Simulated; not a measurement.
# TiMoC2: the cost of one run

Computed with an electronic-structure code (DFT PBEsol, scalar-relativistic, plane waves, PAW, unless a step's input says otherwise).

## (1) The structure to begin with

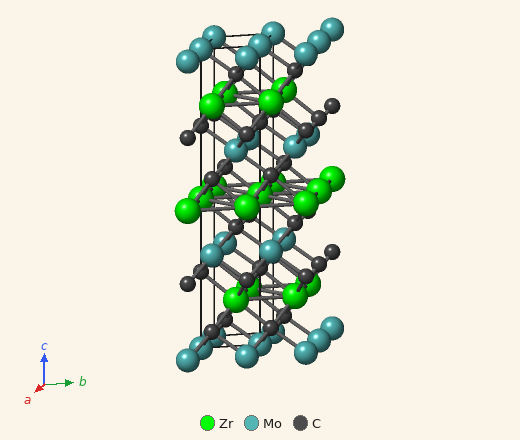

Start, viewed slightly off an axis; zirconium green, molybdenum teal, carbon dark grey. 2×2×1 cells are drawn. Atoms on the faces are drawn again on the opposite ones. The cell drawn here is the conventional one.

As a file:

```cif
data_structure
_symmetry_space_group_name_H-M 'R-3m:H'
_symmetry_Int_Tables_number 166
_cell_length_a 3.2014
_cell_length_b 3.2014
_cell_length_c 15.7571
_cell_angle_alpha 90.000
_cell_angle_beta 90.000
_cell_angle_gamma 120.000
_cell_volume 139.86
loop_
_atom_site_label
_atom_site_type_symbol
_atom_site_symmetry_multiplicity
_atom_site_Wyckoff_symbol
_atom_site_fract_x
_atom_site_fract_y
_atom_site_fract_z
_atom_site_occupancy
Zr1 Zr 3 b 0.33333 0.66667 0.16667 1
Mo1 Mo 3 a 0.00000 0.00000 0.00000 1
C1 C 6 c 0.00000 0.00000 0.25564 1
```

The structure comes from the Materials Project (structure only).

## (2) Substitution of an element, cell strained: Zr → Ti, first probe

What differs from the listed cell: Ti takes all sites of Zr, and lengths are scaled by 0.981 as a first guess of the size; strain xx, yy, zz, yz, xz, xy = -3.3, -3.3, +5.7, +0.0, +0.0, +0.0 %; atoms moved by 0.15 Å root mean square, at most 0.21 Å.

File input.yaml:

```yaml
crystal:
  lattice:
    - [1.5190915953, 0.8770479414, 5.4483730081]
    - [-1.5190915953, 0.8770479414, 5.4483730081]
    - [0.0, -1.7540958829, 5.4483730081]
  atoms:
    - { symbol: Ti, position: [0.5, 0.5, 0.5] }
    - { symbol: Mo, position: [0.0, 0.0, 0.0] }
    - { symbol: C, position: [0.2691036689, 0.2691036689, 0.2691036689] }
    - { symbol: C, position: [0.7308963311, 0.7308963311, 0.7308963311] }
basis:
  ecutwfc: 420
kpoints:
  mp_grid: { grid: [9, 9, 9] }
hamiltonian:
  xc: pbesol
scf:
  occupations: { method: gaussian, width: 0.1 }
output:
  forces: true
  stress: true
  eigenvalues: true
```

On the command line:

```sh
$ dft run input.yaml --threads 1 --pin off --max-ram 1331MiB --backend cpu --events-out ev --progress --plain --runs-dir out
```

**Question.** How long does this run take on 1 thread of an x86-64 CPU, shared host, and how much memory does it need?

About 2.7 s, with a peak of 0.43 GiB.
